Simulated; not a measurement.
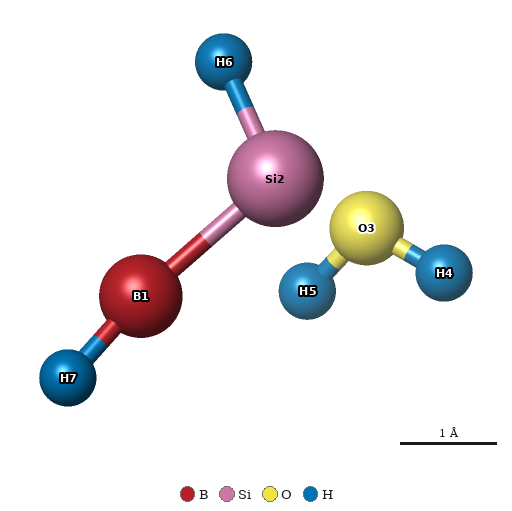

Fig. 1: The structure (ball-and-stick view, seen at a tilt; atoms are numbered from 1 in the order of the input). Bond lengths as drawn: B–H 1.19 Å, B–Si 1.88 Å, H–O 0.96 to 0.97 Å and H–Si 1.50 Å.

# Single-point calculation, with input and output: BSiH$_{4}$O

The run: single-point calculation of BSiH$_{4}$O, multiplicity 2. Method and program: UKS r2SCAN-D4/def2-TZVPP.

The geometry comes from this level: PBE0-D4/def2-TZVP.

Input:
```yaml
crystal:
  periodic: [false, false, false]
  atoms:
    - {symbol: B, position_ang: [1.125965, -1.173497, 0.173687]}
    - {symbol: Si, position_ang: [0.866188, 0.685344, 0.223163]}
    - {symbol: O, position_ang: [-1.201977, 0.746575, -0.347564]}
    - {symbol: H, position_ang: [-1.245229, 1.075263, -1.253493]}
    - {symbol: H, position_ang: [-1.391237, -0.202128, -0.388744]}
    - {symbol: H, position_ang: [0.445891, 0.972293, 1.634134]}
    - {symbol: H, position_ang: [1.560614, -2.251815, -0.066508]}
basis:
  gaussian: {orbitals: def2-TZVPP}
magnetization: {spin_polarized: true, initial_magnetization: 1}
hamiltonian: {xc: r2scan, dispersion: d4}
```

Run on 2 threads of Arm Neoverse V1, 23 GiB of memory available, shared host.

Command:
```bash
dft run in.yaml --threads 2 --pin off --events-out ev --progress --plain --max-ram 4352MiB
```

The program's output:
```
Functional definition: r2SCAN
  name "r2SCAN"
  cite "Furness, Kaplan, Ning, Perdew & Sun, J. Phys. Chem. Lett. 11, 8208 (2020) doi:10.1021/acs.jpclett.0c02405"
  cite "Furness, Kaplan, Ning, Perdew & Sun, J. Phys. Chem. Lett. 11, 9248 (2020) doi:10.1021/acs.jpclett.0c03077"
  parent r2scan
  parameter k0 = 0.174
  parameter k1 = 0.065
  parameter a1 = 4.9479
  exchange = r2scan_x(k0 = k0, k1 = k1, a1 = a1)
  correlation = r2scan_c
844 factors; their error is unknown
mean field evaluation 1: about -10655.5207 eV, gradient 3.8e1 eV
mean field evaluation 2: about -10643.2520 eV, gradient 6.3e1 eV
mean field evaluation 4: about -10661.4450 eV, gradient 5.5e0 eV
mean field evaluation 8: about -10661.6980 eV, gradient 1.3e-1 eV
mean field evaluation 16: about -10661.6759 eV, gradient 5.3e-3 eV
mean field evaluation 32: about -10661.6759 eV, gradient 3.1e-5 eV
mean field -10661.67590267 eV, -391.8093626796 hartree, gradient 3.1e-5 eV, S^2 0.760501; 2 other end points of the search recorded, 0 dependent functions left out
reference -10661.67591832 eV, -391.8093632549 hartree; 16, 15 occupied and 144, 145 virtual orbitals, 844 factors
Total energy: -10661.70251601 eV, -391.8103407018 hartree
```

Summary:

```json
{"quantity": "outcome", "value": "converged"}
{"quantity": "total energy", "value": "−10661.7025 eV"}
{"quantity": "mean-field energy", "value": "−10661.6759 eV"}
{"quantity": "dispersion energy", "value": "−0.0266 eV"}
{"quantity": "⟨S²⟩", "value": "0.761"}
{"quantity": "SCF solution under orbital rotations", "value": "stable"}
{"quantity": "wall time", "value": "9.5 s (CPU time 18 s)"}
{"quantity": "peak memory", "value": "0.32 GiB"}
```
